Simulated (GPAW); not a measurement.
# Near-edge structure at the K K edge of K2S (Fm-3m)

Aim: the near-edge shape at the K K edge of K2S (Fm-3m), and what the core hole does to it.

Method: X-ray absorption from dipole matrix elements to empty bands, plane-wave PAW LDA, in GPAW 26.7.0.

### Step 1. Starting point

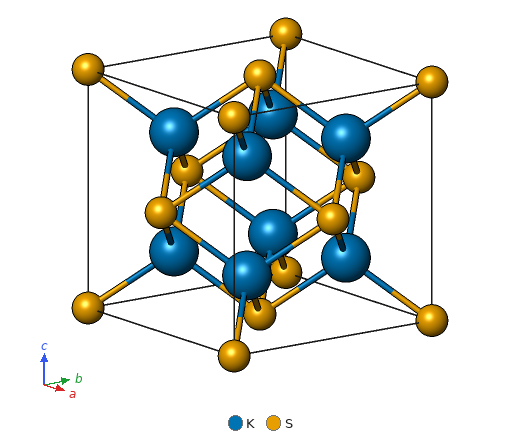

Start, viewed from a free direction; potassium blue, sulfur orange. This picture shows the conventional cell, with its axes. Some periodic images of atoms are drawn too.

Coordinates:

```xyz
3
Lattice="0.0000 3.6955 3.6955 3.6955 0.0000 3.6955 3.6955 3.6955 0.0000" Properties=species:S:1:pos:R:3 pbc="T T T"
K     5.5433    5.5433    5.5433
K     1.8478    1.8478    1.8478
S     0.0000    0.0000    0.0000
```

### Step 2. Ground state of the crystal

The ground state comes first: it tells whether the system has a gap, which decides how the excited electron is treated.

File scf.py:

```python
import numpy as np
from ase import Atoms
from ase.parallel import parprint, paropen
from gpaw import GPAW, PW, FermiDirac, Mixer, MixerDif, setup_paths
from gpaw.test import gen
setup_paths.insert(0, '.')
gen('K', name='nch1s', xcname='LDA', corehole=(1, 0, 0), write_xml=True)
from gpaw.mpi import world
world.barrier()

atoms = Atoms('K2S',
    cell=[[0, 3.6955, 3.6955],
     [3.6955, 0, 3.6955],
     [3.6955, 3.6955, 0]],
    scaled_positions=[[0.75, 0.75, 0.75],
     [0.25, 0.25, 0.25],
     [0, 0, 0]],
    pbc=True)
atoms.calc = calc = GPAW(legacy_gpaw=True, mode=PW(430), xc='LDA', setups={0: 'nch1s'},
    kpts={'size': (6, 6, 6), 'gamma': True}, occupations=FermiDirac(0.05),
    charge=0, mixer=Mixer(0.1, 5, 50), maxiter=150,
    convergence={'density': 0.0001}, txt='scf.txt')
energy = atoms.get_potential_energy() + calc.get_reference_energy()
ef = calc.get_fermi_level()
out = dict(energy=energy, fermi=ef, forces=atoms.get_forces().tolist())
parprint(f'all-electron energy {energy:.4f} eV, Fermi level {ef:.4f} eV')
ev = np.array([[calc.get_eigenvalues(k, s) for k in range(len(calc.get_ibz_k_points()))] for s in range(calc.get_number_of_spins())])
out['homo'], out['lumo'], out['counts'] = ev[ev < ef].max(), ev[ev > ef].min(), sorted(set((ev < ef).sum((0, 2)).tolist()))
out['filled'] = (ev[:, 0] < ef).sum(1).tolist()
import json
with paropen('out.json', 'w') as f:
    json.dump(out, f)
```

Run with:

```sh
$ OMP_NUM_THREADS=1 mpirun -n 4 gpaw python scf.py
```

Numbers of over 12 decimals in the logs are rounded to 6 here.

What it wrote:

```text
Input parameters:
  convergence: {density: 0.0001}
  kpts: {gamma: True,
         size: (6, 6, 6)}
  maxiter: 150
  mixer: {backend: pulay,
          beta: 0.1,
          method: separate,
          nmaxold: 5,
          weight: 50}
  mode: {ecut: 430.0,
         name: pw}
  occupations: {fixmagmom: False,
                name: fermi-dirac,
                width: 0.05}
  setups: {0: nch1s}

Initialize ...

[... PAW data sets ...]

Reference energy: -43505.923914  # eV

Spin-paired calculation

[... convergence settings ...]
Symmetries present (total): 24
  [... symmetry matrices ...]

216 k-points: 6 x 6 x 6 Monkhorst-Pack grid + [1/12,1/12,1/12]
16 k-points in the irreducible part of the Brillouin zone
       k-points in crystal coordinates                weights
   0:     0.00000000    0.00000000    0.00000000          1/216
   1:     0.16666667    0.16666667    0.00000000          6/216
   2:     0.16666667    0.16666667    0.16666667          8/216
   3:     0.33333333    0.16666667    0.16666667         12/216
   4:     0.33333333    0.33333333   -0.33333333         12/216
   5:     0.33333333    0.33333333    0.00000000          6/216
   6:     0.33333333    0.33333333    0.16666667         24/216
   7:     0.33333333    0.33333333    0.33333333          8/216
   8:     0.50000000    0.33333333   -0.33333333         24/216
   9:     0.50000000    0.33333333   -0.16666667         12/216
          ...
  15:     0.50000000    0.50000000    0.50000000          4/216

Wave functions: Plane wave expansion
  Cutoff energy: 430.000 eV
  Number of coefficients (min, max): 2027, 2085
  Pulay-stress correction: 0.000000 eV/Ang^3 (de/decut=0.000000)
  Using FFTW library
  Wavefunction extrapolation:
    Improved wavefunction reuse through dual PAW basis

Occupation numbers: Fermi-Dirac:
  width: 0.0500  # eV

Eigensolver
   Davidson(niter=2)

Densities:
  Coarse grid: 25*25*25 grid
  Fine grid: 50*50*50 grid
  Total Charge: 0.000000

Density mixing:
  Method: separate
  Backend: pulay
  Linear mixing parameter: 0.1
  old densities: 5
  Width of damping distribution: 1.1
  Damping of long wavelength oscillations: 50

[... Hamiltonian set-up ...]
Number of atoms: 3
Number of atomic orbitals: 14
Number of bands in calculation: 14
Number of valence electrons: 24
Bands to converge: occupied

... initialized

Initializing position-dependent things.

Density initialized from atomic densities
Creating initial wave functions:
  14 bands from LCAO basis set

                        K

             K

       S

Atomic positions and initial magnetic moments

Positions:
   0 K      5.543250    5.543250    5.543250    ( 0.0000,  0.0000,  0.0000)
   1 K      1.847750    1.847750    1.847750    ( 0.0000,  0.0000,  0.0000)
   2 S      0.000000    0.000000    0.000000    ( 0.0000,  0.0000,  0.0000)

Unit cell:
           periodic     x           y           z      points  spacing
  1. axis:    yes    0.000000    3.695500    3.695500    25     0.1707
  2. axis:    yes    3.695500    0.000000    3.695500    25     0.1707
  3. axis:    yes    3.695500    3.695500    0.000000    25     0.1707

  Lengths:   5.226226   5.226226   5.226226
  Angles:   60.000000  60.000000  60.000000

Effective grid spacing dv^(1/3) = 0.1862

iter:   1   -11.965916
iter:   2   -11.433747   -1.53  -1.09
iter:   3   -10.780792   -1.21  -1.18
iter:   4   -10.737091   -1.98  -1.41
iter:   5   -10.726419   -2.43  -1.59
iter:   6   -10.735620c  -2.47  -2.24
iter:   7   -10.723228   -3.13  -2.16
iter:   8   -10.722584   -3.94  -2.61
iter:   9   -10.724352c  -3.90  -2.93
iter:  10   -10.722625c  -3.98  -2.55
iter:  11   -10.722583c  -4.69  -3.26
iter:  12   -10.722586c  -5.75  -4.30c
iter:  13   -10.722586c  -6.75  -4.52c
iter:  14   -10.722586c  -7.63c -4.67c

Converged after 14 iterations.

Dipole moment: (-0.000000, -0.000000, -0.000000) |e|*Ang

Energy contributions relative to reference atoms: (reference = -43505.923914)

Kinetic:         -1.276614
Potential:       +3.264305
External:        +0.000000
XC:             -11.455948
Entropy (-ST):   -0.000000
Local:           -1.254328
SIC:             +0.000000
--------------------------
Free energy:    -10.722586
Extrapolated:   -10.722586

Showing only first 2 kpts
 Kpt  Band  Eigenvalues  Occupancy
  0    10      0.90870    2.00000
  0    11      0.90870    2.00000
  0    12      3.24000    0.00000
  0    13      8.40650    0.00000

  1    10      0.96360    2.00000
  1    11      0.96360    2.00000
  1    12      3.98641    0.00000
  1    13      8.20405    0.00000

Fermi level: 2.34564

Gap: 2.123 eV
Transition (v -> c):
  (s=0, k=12, n=11, [0.50, 0.50, 0.00]) -> (s=0, k=0, n=12, [0.00, 0.00, 0.00])
Direct/indirect transitions are different
Direct gap: 2.331 eV
Transition at: (s=0, k=0, n=11, [0.00, 0.00, 0.00])

Forces in eV/Ang:
  0 K     0.00000   -0.00000   -0.00000
  1 K     0.00000   -0.00000   -0.00000
  2 S     0.00000   -0.00000   -0.00000
Scalar-relativistic atomic LDA calculation for K (Potassium, Z=19)
Core hole in 1s state (1s occupation: 2.0)
600 radial gridpoints.
|------------------------------------------------|
|------------------------------------------------|
[... the atom generator's iteration count ...]

Energy contributions:
-------------------------
Kinetic:     +603.629459
XC:           -31.781403
Potential:  -1172.356607
-------------------------
Total:       -600.508551

state      eigenvalue         ekin         rmax
-----------------------------------------------
1s^2.0 :  -129.023652   173.465960        0.053
2s^2.0 :   -12.943555    28.374506        0.319
2p^6.0 :   -10.290743    27.445434        0.263
3s^2.0 :    -1.292727     5.171372        1.076
3p^6.0 :    -0.692304     4.089400        1.153
4s^1.0 :    -0.089213     0.396780        4.027
-----------------------------------------------
(units: Bohr and Hartree)

Generating PAW setup
Kinetic energy of the core from tauc = 570.654399
Cutoffs:
rc(s)=2.120
rc(p)=2.090
rc(d)=1.770
rc(vbar)=2.070
rc(comp)=2.090
rc(nct)=2.120

Kinetic energy of the core states: 568.353535
Charge: 0.0
Core electrons: 10.0
Valence electrons: 9.0
Pseudo-core charge: 0.000523
Shape function alpha=2.289
Pseudo-electron charge 7.262086
state    eigenvalue         norm
--------------------------------
3s(2) :    -1.292727     0.968078
4s(1) :    -0.089213     0.996153
3p(6) :    -0.692304     0.721542
*p    :     0.307696
*d    :     0.000000
--------------------------------

Diagonalizing with gridspacing h=0.050

state   all-electron     PAW
-------------------------------
3s:      -1.292727    -1.293301
3p:      -0.692304    -0.693571
*d:                    0.006385
*f:                    0.053587
-------------------------------
all-electron energy -43516.6465 eV, Fermi level 2.3456 eV
```

The job ended after 3.9 s (4 MPI ranks of Arm Neoverse V2, shared host; peak memory 0.17 GiB; 15 s of CPU time).

The mesh shows a gap of 2.12 eV, so the hole is first treated in a charged cell, without the excited electron.

### Step 3. Spectrum without a core hole, K atom 1

This cheap baseline ignores the attraction of the hole: it shows the absorber's empty states as they are in the ground state. The data set with a hole of occupation 0 only carries the core orbital.

The absorber has 4 S at 3.20 Å (tetrahedral, site symmetry -43m).

File xas.py:

```python
import numpy as np
from ase import Atoms
from ase.parallel import parprint, paropen
from gpaw import GPAW, PW, FermiDirac, Mixer, MixerDif, setup_paths
from gpaw.test import gen
setup_paths.insert(0, '.')
gen('K', name='nch1s', xcname='LDA', corehole=(1, 0, 0), write_xml=True)
from gpaw.mpi import world
world.barrier()

atoms = Atoms('K2S',
    cell=[[0, 3.6955, 3.6955],
     [3.6955, 0, 3.6955],
     [3.6955, 3.6955, 0]],
    scaled_positions=[[0.75, 0.75, 0.75],
     [0.25, 0.25, 0.25],
     [0, 0, 0]],
    pbc=True)
atoms.calc = calc = GPAW(legacy_gpaw=True, mode=PW(430), xc='LDA', setups={0: 'nch1s'},
    kpts={'size': (6, 6, 6), 'gamma': True}, occupations=FermiDirac(0.02),
    charge=0, mixer=Mixer(0.1, 5, 50), maxiter=150,
    convergence={'density': 0.0001}, txt='scf.txt')
energy = atoms.get_potential_energy() + calc.get_reference_energy()
ef = calc.get_fermi_level()
out = dict(energy=energy, fermi=ef, forces=atoms.get_forces().tolist())
parprint(f'all-electron energy {energy:.4f} eV, Fermi level {ef:.4f} eV')
ev = np.array([[calc.get_eigenvalues(k, s) for k in range(len(calc.get_ibz_k_points()))] for s in range(calc.get_number_of_spins())])
out['homo'], out['lumo'], out['counts'] = ev[ev < ef].max(), ev[ev > ef].min(), sorted(set((ev < ef).sum((0, 2)).tolist()))
out['filled'] = (ev[:, 0] < ef).sum(1).tolist()

from ase.units import Ha
from gpaw.xas import dipole_matrix_elements
nb = int(calc.get_number_of_electrons() / 2) + 63
top, nb = nb, nb + 8 + nb // 12
nscf = calc.fixed_density(kpts={'size': (5, 5, 5), 'gamma': True}, nbands=nb,
    convergence={'bands': top, 'eigenstates': 1e-5}, maxiter=60, txt='nscf.txt')
cell = atoms.cell.array
ops = [cell.T @ U.T @ np.linalg.inv(cell.T) for U in nscf.wfs.kd.symmetry.op_scc]
filled = [12]  # bands filled in the ground state, by spin
E = np.arange(-25, 34, 0.1)
fwhm = np.interp(E, [4, 25], [0.9, 3.5])
Y, X, zero, highest = 0, 0, 1e9, 1e9
for spin in range(nscf.get_number_of_spins()):
    wfs = nscf.wfs
    A = dipole_matrix_elements(wfs.setups[0])
    eps = np.zeros((wfs.kd.nibzkpts, nb))
    d = np.zeros((3, A.shape[1], wfs.kd.nibzkpts, nb), complex)
    for kpt in wfs.kpt_u:
        if kpt.s == spin and 0 in kpt.P_ani:
            eps[kpt.k] = kpt.eps_n * Ha
            d[:, :, kpt.k] = (kpt.weight * wfs.nspins / 2) ** 0.5 * np.inner(A, kpt.P_ani[0])
    world.sum(eps)
    world.sum(d)
    T = np.einsum('amkn,bmkn->abkn', d, d.conj()).real
    T = sum(np.einsum('ai,ijkn,bj->abkn', R, T, R) for R in ops) / len(ops)
    empty = np.ones_like(eps, bool) & (np.arange(nb) >= filled[spin])
    zero, highest = min(zero, eps[empty].min()), min(highest, eps[:, top - 1].min())
    lines = [(eps, T, empty)] if spin == 0 else lines + [(eps, T, empty)]
for eps, T, empty in lines:
    f = np.einsum('aakn->akn', T).reshape(3, -1)
    x = eps.ravel() - zero
    w = np.interp(x, E, fwhm) / 2.35482
    g = np.exp(-0.5 * ((E[:, None] - x) / w) ** 2) / (w * (2 * np.pi) ** 0.5)
    Y = Y + (f * empty.ravel()) @ g.T
    X = X + (f * ~empty.ravel()) @ g.T
out.update(E=E.round(2).tolist(), xas=Y.tolist(), xes=X.tolist(), zero=zero, valid=highest - zero, nk=len(eps), nb=nb)
for i in range(0, len(E), 10):
    parprint(f'{E[i]:7.2f}', *(f'{v:10.3e}' for v in Y[:, i]))
import json
with paropen('out.json', 'w') as f:
    json.dump(out, f)
```

Run with:

```sh
$ OMP_NUM_THREADS=1 mpirun -n 4 gpaw python xas.py
```

What it wrote:

```text
Input parameters:
  convergence: {density: 0.0001}
  kpts: {gamma: True,
         size: (6, 6, 6)}
  maxiter: 150
  mixer: {backend: pulay,
          beta: 0.1,
          method: separate,
          nmaxold: 5,
          weight: 50}
  mode: {ecut: 430.0,
         name: pw}
  occupations: {fixmagmom: False,
                name: fermi-dirac,
                width: 0.02}
  setups: {0: nch1s}

Initialize ...

[...]
*p    :     0.307696
*d    :     0.000000
--------------------------------

Diagonalizing with gridspacing h=0.050

state   all-electron     PAW
-------------------------------
3s:      -1.292727    -1.293301
3p:      -0.692304    -0.693571
*d:                    0.006385
*f:                    0.053587
-------------------------------
all-electron energy -43516.6465 eV, Fermi level 1.6825 eV
[...]
32.00  9.923e-07  9.923e-07  9.923e-07
  33.00  9.476e-07  9.476e-07  9.476e-07
[key lines of the parts left out:]
Converged after 14 iterations.
Dipole moment: (-0.000000, -0.000000, -0.000000) |e|*Ang
Free energy:    -10.722586
Fermi level: 1.68254
```

Run time: 10 s. Hardware: 4 MPI ranks; peak memory 0.2 GiB.

The K K spectrum, K atom 1, no core hole (energy from the lowest empty level; intensity scaled to a mean of 1 over the first 20 eV):

```csv
E (eV),intensity
-2.0,0.00
-0.5,0.00
1.0,0.27
2.5,0.22
4.0,0.87
5.5,1.85
7.0,0.46
8.5,0.43
10.0,1.19
11.5,1.79
13.0,1.28
14.5,0.99
16.0,1.27
17.5,1.16
19.0,1.04
20.5,1.01
22.0,1.13
23.5,1.21
25.0,1.16
26.5,1.12
28.0,1.14
29.5,1.09
31.0,1.00
```

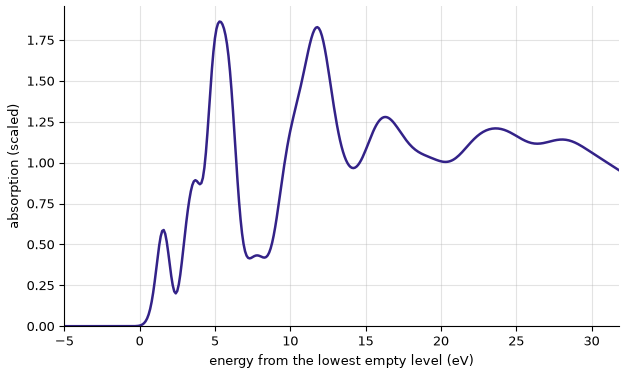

The K K edge, K atom 1, no core hole: main maxima at 5.3, 11.8 and 16.3 eV.

Main maxima below 30 eV (height): 1.6 eV (0.59), 5.3 eV (1.86), 11.8 eV (1.83), 16.3 eV (1.28) and 23.6 eV (1.21). A K edge sees empty p states on the absorber.

The same matrix elements for filled bands give the K K emission of K atom 1 (ground-state approximation; energy from the lowest empty level, largest value 1):

```csv
E (eV),emission
-24.0,0.00
-22.5,0.00
-21.0,0.00
-19.5,0.00
-18.0,0.00
-16.5,0.00
-15.0,0.75
-13.5,0.02
-12.0,0.00
-10.5,0.00
-9.0,0.00
-7.5,0.00
-6.0,0.00
-4.5,0.00
-3.0,0.01
-1.5,0.00
0.0,0.00
1.5,0.00
3.0,0.00
```

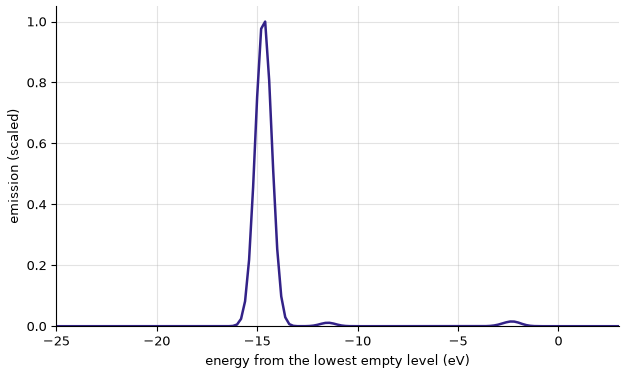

X-ray emission from the filled bands.

Emission maxima: -14.6 eV (1.00).

### Step 4. Reference energy of the supercell

The photon energy needs a difference of total energies, so the cell and mesh of the coming hole run are first run without a hole.

scf.py: that of step 2 with these lines changed.

```diff
@@ -10,12 +10,21 @@
 
-atoms = Atoms('K2S',
-    cell=[[0, 3.6955, 3.6955],
-     [3.6955, 0, 3.6955],
-     [3.6955, 3.6955, 0]],
-    scaled_positions=[[0.75, 0.75, 0.75],
+atoms = Atoms('K8S4',
+    cell=[[-7.391, 0, 0],
+     [0, 0, 7.391],
+     [0, 7.391, 0]],
+    scaled_positions=[[0.25, 0.75, 0.75],
      [0.25, 0.25, 0.25],
-     [0, 0, 0]],
+     [0.75, 0.75, 0.25],
+     [0.75, 0.25, 0.75],
+     [0.75, 0.25, 0.25],
+     [0.75, 0.75, 0.75],
+     [0.25, 0.25, 0.75],
+     [0.25, 0.75, 0.25],
+     [0, 0, 0],
+     [0, 0.5, 0.5],
+     [0.5, 0, 0.5],
+     [0.5, 0.5, 0]],
     pbc=True)
 atoms.calc = calc = GPAW(legacy_gpaw=True, mode=PW(430), xc='LDA', setups={0: 'nch1s'},
-    kpts={'size': (6, 6, 6), 'gamma': True}, occupations=FermiDirac(0.05),
+    kpts={'size': (3, 3, 3), 'gamma': True}, occupations=FermiDirac(0.02),
     charge=0, mixer=Mixer(0.1, 5, 50), maxiter=150,
```

Run with:

```sh
$ OMP_NUM_THREADS=1 mpirun -n 4 gpaw python scf.py
```

What it wrote:

```text
Input parameters:
  convergence: {density: 0.0001}
  kpts: {gamma: True,
         size: (3, 3, 3)}
  maxiter: 150
  mixer: {backend: pulay,
          beta: 0.1,
          method: separate,
          nmaxold: 5,
          weight: 50}
  mode: {ecut: 430.0,
         name: pw}
  occupations: {fixmagmom: False,
                name: fermi-dirac,
                width: 0.02}
  setups: {0: nch1s}

Initialize ...

[...]
3s(2) :    -1.292727     0.968078
4s(1) :    -0.089213     0.996153
3p(6) :    -0.692304     0.721542
*p    :     0.307696
*d    :     0.000000
--------------------------------

Diagonalizing with gridspacing h=0.050

state   all-electron     PAW
-------------------------------
3s:      -1.292727    -1.293301
3p:      -0.692304    -0.693571
*d:                    0.006385
*f:                    0.053587
-------------------------------
all-electron energy -174066.5856 eV, Fermi level 1.8576 eV
[key lines of the parts left out:]
Converged after 14 iterations.
Dipole moment: (-0.000000, -0.000000, -0.000000) |e|*Ang
Free energy:    -42.889973
Fermi level: 1.85757
```

It took 15 s on 4 MPI ranks; peak memory 0.24 GiB.

Reference energy: -174066.586 eV with the cores included.

[end of part 1 of 3]

[Banner, clock and machine lines of the logs are left out without a mark of their own.]

[Logs are printed without paths, hosts, clocks, repeated set-up lines and the standing remarks that a program may print on its own settings, such as how far it seeks lower states.]

[Hosts, paths, dates, database ids (printed as entryN), source tags and the programs' standing remarks are cut or masked in the printed files.]

[Lists of maxima count a maximum above −3 eV only where it reaches 4 % of the highest in the window and stands out from its surroundings by 2 % of it (1.5 % where it reaches 55 %); shoulders and weaker maxima are passed over, and of the rest the first, up to two pre-edge ones and the few strongest are named.]
